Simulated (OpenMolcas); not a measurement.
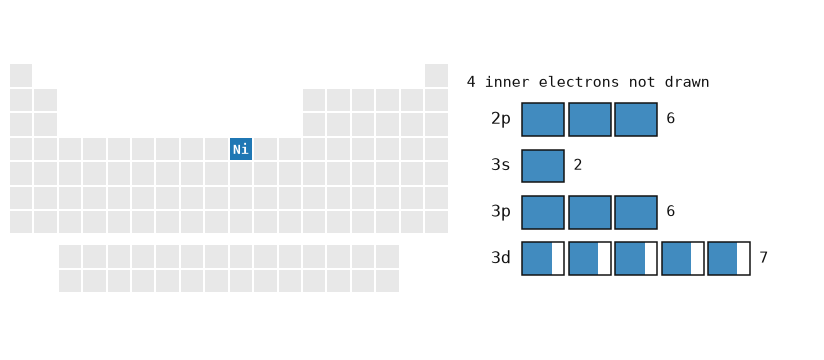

Figure 1. Left, the place of nickel in the periodic table; right, the outer shells of the leading configuration of the lowest level: a box for each of the 2l + 1 orbitals, shaded by the share of the shell that is filled, with the electron count at the right.

**Multiconfigurational calculation for Ni³⁺ (part 1 of 2)**

System: Ni³⁺, among 5 point charges of −1 e at 2.02 Å, trigonal bipyramid (D3h), axial distortion 1.05, whose field is part of the energies.
Method: state-averaged CASSCF, active space 7 electrons in the shell 3d, basis ANO-RCC-VDZP, DKH2 scalar Hamiltonian, spin-orbit coupling by RASSI with atomic mean-field integrals (OpenMolcas).

Input file:
```
&GATEWAY
Coord
1

Ni 0.0 0.0 0.0
Basis=ANO-RCC-VDZP
Group=NoSym
NoMove
AngMom=0.0 0.0 0.0
AMFI
XField
5 Angstrom 0
2.020000 0.000000 0.000000 -1.000000
-1.010000 1.749371 0.000000 -1.000000
-1.010000 -1.749371 0.000000 -1.000000
0.000000 0.000000 2.121000 -1.000000
0.000000 0.000000 -2.121000 -1.000000
&SEWARD
&RASSCF
FileOrb=start.orb
Symmetry=1
Spin=4
nActEl=7 0 0
Inactive=9
Ras2=5
CIRoot=10 10 1
SDav=10
CIMx=300
Iter=120 100
PrWF=0.3
OrbListing=Nothing
MaxOrb=0
>>> COPY $Project.JobIph JOB001
&RASSCF
FileOrb=start.orb
Symmetry=1
Spin=2
nActEl=7 0 0
Inactive=9
Ras2=5
CIRoot=40 40 1
SDav=40
CIMx=300
Iter=120 100
PrWF=0.3
OrbListing=Nothing
MaxOrb=0
>>> COPY $Project.JobIph JOB002
&RASSI
NrOfJobIphs=2 10 40
1 2 3 4 5 6 7 8 9 10
1 2 3 4 5 6 7 8 9 10 11 12 13 14 15 16 17 18 19 20 21 22 23 24 25 26 27
28 29 30 31 32 33 34 35 36 37 38 39 40
IphNames
JOB001
JOB002
EJob
SpinOrbit
DIPRint=1.0
SOCoupling=1000.0
Subsets=2
Property=9
'ANGMOM' 1 'ANGMOM' 2 'ANGMOM' 3 'MLTPL  1' 1 'MLTPL  1' 2 'MLTPL  1' 3
'AMFI' 1 'AMFI' 2 'AMFI' 3
SOProperty=3
'ANGMOM' 1 'ANGMOM' 2 'ANGMOM' 3
```

The file start.orb holds starting orbitals from an earlier step. A driver script formed the levels outside the program, from RASSI's spin-orbit matrix and the active-space energies, averaged over the components of each term or state.

Hardware: 1 thread of Arm Neoverse V1, 24 GiB of memory available, shared host.

Launched with:
```bash
OMP_NUM_THREADS=1 MOLCAS_MEM=1689 MOLCAS_PROJECT=a pymolcas a.inp > a.log  # once for each step of the input, in one work folder
```

Output (extracts):
```
--- SEWARD ---
Basis set label: NI.ANO-RCC...5S4P2D1F.

      Electronic valence basis set:
      ------------------
      Associated Effective Charge  28.000000 au
      Associated Actual Charge     28.000000 au
      Nuclear Model: Point charge

      Shell  nPrim  nBasis  Cartesian Spherical Contaminant
         s      21       5        X
         p      15       4        X
         d      10       2                 X
         f       6       1                 X
                  Relativistic Douglas-Kroll-Hess integrals:
                    - DKH order of Hamiltonian: 2
                    - DKH order of Properties : 0
                  Atomic mean-field integrals
--- RASSCF ---
Wave function specifications:
      -----------------------------

      Number of closed shell electrons          18
      Number of electrons in active shells       7
      Max number of holes in RAS1 space          0
      Max nr of electrons in RAS3 space          0
      Number of inactive orbitals                9
      Number of active orbitals                  5
      Number of secondary orbitals              20
      Spin quantum number                      1.5
      State symmetry                             1
Orbital specifications:
      -----------------------

      Symmetry species                           1
                                                 a
      Frozen orbitals                            0
      Inactive orbitals                          9
      Active orbitals                            5
      RAS1 orbitals                              0
      RAS2 orbitals                              5
      RAS3 orbitals                              0
      Secondary orbitals                        20
      Deleted orbitals                           0
      Number of basis functions                 34
      Number of CSFs                            10
      Number of root(s) required                10
      Iter CI   SX   CI       RASSCF       Energy    max ROT     max BLB   max BLB  Level Ln srch  Step   QN
          iter iter root      energy       change     param      element    value   shift minimum  type update
 Nr of preliminary CI iterations:   1
      Total energies have been shifted. Add                -1000.00 au
        1   1    6    0  -520.37953396    0.00E+00  -1.62E-01*  12  25 1  6.43E-01*  0.00   0.00    SX    NO
        2   1    7    0  -520.69168479   -3.12E-01*  7.81E-02    7  20 1  4.31E-01*  0.00   0.00    SX    NO
        3   1    6    0  -520.73189216   -4.02E-02*  6.29E-02    9  22 1 -2.31E-01*  0.00   0.00    SX    NO
        4   1    6    0  -520.75354008   -2.16E-02* -4.65E-02    7  20 1  1.83E-01*  0.00   0.00    SX    NO
        5   1    6    0  -520.76227869   -8.74E-03* -1.87E-02    9  22 1 -1.38E-01*  0.00   0.56    LS   YES
        6   1    6    0  -520.77680323   -1.45E-02* -2.16E-03   12  25 1  1.04E-02*  0.00   1.09    QN   YES
        7   1    4    0  -520.77692014   -1.17E-04*  5.33E-05    7  20 1  8.59E-04*  0.00   0.98    QN   YES
        8   1    3    0  -520.77692038   -2.32E-07* -7.85E-06    7  20 1  9.37E-05   0.00   1.12    QN   YES
        9   1    2    0  -520.77692038   -3.85E-09   3.77E-07   12  25 1  1.34E-06   0.00   1.01    QN   YES
      Convergence after  9 iterations
       10   1    2    0  -520.77692038   -2.05E-12   3.77E-07    7  20 1 -1.33E-07   0.00   1.01    QN   YES
      Natural orbitals and occupation numbers for root  1
      sym 1:   1.196055   1.803945   1.000000   1.803945   1.196055
      Natural orbitals and occupation numbers for root  2
      sym 1:   1.500000   1.500000   1.000000   1.500000   1.500000
      Natural orbitals and occupation numbers for root  3
      sym 1:   1.500000   1.500000   1.000000   1.500000   1.500000
::    RASSCF root number  1 Total energy:  -1520.80857843
::    RASSCF root number  2 Total energy:  -1520.80825089
::    RASSCF root number  3 Total energy:  -1520.80824975
::    RASSCF root number  4 Total energy:  -1520.80602777
::    RASSCF root number  5 Total energy:  -1520.80602777
::    RASSCF root number  6 Total energy:  -1520.80192520
::    RASSCF root number  7 Total energy:  -1520.80192520
::    RASSCF root number  8 Total energy:  -1520.71166680
::    RASSCF root number  9 Total energy:  -1520.70827600
::    RASSCF root number 10 Total energy:  -1520.70827600
--- RASSCF ---
Wave function specifications:
      -----------------------------

      Number of closed shell electrons          18
      Number of electrons in active shells       7
      Max number of holes in RAS1 space          0
      Max nr of electrons in RAS3 space          0
      Number of inactive orbitals                9
      Number of active orbitals                  5
      Number of secondary orbitals              20
      Spin quantum number                      0.5
      State symmetry                             1
Orbital specifications:
      -----------------------

      Symmetry species                           1
                                                 a
      Frozen orbitals                            0
      Inactive orbitals                          9
      Active orbitals                            5
      RAS1 orbitals                              0
      RAS2 orbitals                              5
      RAS3 orbitals                              0
      Secondary orbitals                        20
      Deleted orbitals                           0
      Number of basis functions                 34
      Number of CSFs                            40
      Number of root(s) required                40
      Iter CI   SX   CI       RASSCF       Energy    max ROT     max BLB   max BLB  Level Ln srch  Step   QN
          iter iter root      energy       change     param      element    value   shift minimum  type update
 Nr of preliminary CI iterations:   1
      Total energies have been shifted. Add                -1000.00 au
        1   1    5    0  -520.63738439    0.00E+00   5.98E-03   11  24 1 -1.74E-02*  0.00   0.00    SX    NO
        2   1    6    0  -520.63761711   -2.33E-04* -3.50E-03    9  22 1 -1.66E-02*  0.00   0.00    SX    NO
        3   1    6    0  -520.63767573   -5.86E-05* -2.98E-03    7  20 1  1.10E-02*  0.00   0.00    SX    NO
        4   1    6    0  -520.63771064   -3.49E-05*  2.36E-03    9  22 1 -9.12E-03*  0.00   0.00    SX    NO
        5   1    6    0  -520.63773327   -2.26E-05* -1.04E-03    9  22 1  7.25E-03*  0.00   0.56    LS   YES
        6   1    4    0  -520.63777326   -4.00E-05*  7.15E-06   11  24 1 -3.32E-05   0.00   1.00    QN   YES
        7   1    3    0  -520.63777327   -1.31E-09   3.47E-07    9  22 1 -3.32E-06   0.00   1.04    QN   YES
      Convergence after  7 iterations
        8   1    3    0  -520.63777327   -6.37E-12   3.47E-07    9  22 1 -4.93E-07   0.00   1.04    QN   YES
      Natural orbitals and occupation numbers for root  1
      sym 1:   1.556143   1.557293   1.037358   1.452579   1.396628
      Natural orbitals and occupation numbers for root  2
      sym 1:   1.556143   1.557292   1.037358   1.452579   1.396628
      Natural orbitals and occupation numbers for root  3
      sym 1:   1.365641   1.500000   1.365641   1.500000   1.268718
::    RASSCF root number  1 Total energy:  -1520.70989791
::    RASSCF root number  2 Total energy:  -1520.70989791
::    RASSCF root number  3 Total energy:  -1520.70924670
::    RASSCF root number  4 Total energy:  -1520.70923562
::    RASSCF root number  5 Total energy:  -1520.70908777
::    RASSCF root number  6 Total energy:  -1520.70908777
::    RASSCF root number  7 Total energy:  -1520.70880168
::    RASSCF root number  8 Total energy:  -1520.70810418
::    RASSCF root number  9 Total energy:  -1520.70810418
::    RASSCF root number 10 Total energy:  -1520.67913277
::    RASSCF root number 11 Total energy:  -1520.67913277
::    RASSCF root number 12 Total energy:  -1520.67882314
::    RASSCF root number 13 Total energy:  -1520.67807627
::    RASSCF root number 14 Total energy:  -1520.67807051
::    RASSCF root number 15 Total energy:  -1520.67771761
::    RASSCF root number 16 Total energy:  -1520.67771761
::    RASSCF root number 17 Total energy:  -1520.67673696
::    RASSCF root number 18 Total energy:  -1520.67673696
::    RASSCF root number 19 Total energy:  -1520.67530620
::    RASSCF root number 20 Total energy:  -1520.67530620
::    RASSCF root number 21 Total energy:  -1520.67456130
::    RASSCF root number 22 Total energy:  -1520.67340043
::    RASSCF root number 23 Total energy:  -1520.67340043
::    RASSCF root number 24 Total energy:  -1520.66588015
::    RASSCF root number 25 Total energy:  -1520.66588015
::    RASSCF root number 26 Total energy:  -1520.66550483
::    RASSCF root number 27 Total energy:  -1520.66451984
::    RASSCF root number 28 Total energy:  -1520.66451984
::    RASSCF root number 29 Total energy:  -1520.58185186
::    RASSCF root number 30 Total energy:  -1520.58139596
```

(Continued in part 2.) Outcome of the run: converged.

The OpenMolcas run behind this took 11 s of wall time on one thread of Arm Neoverse V1. The machine was shared, so the time is rough.
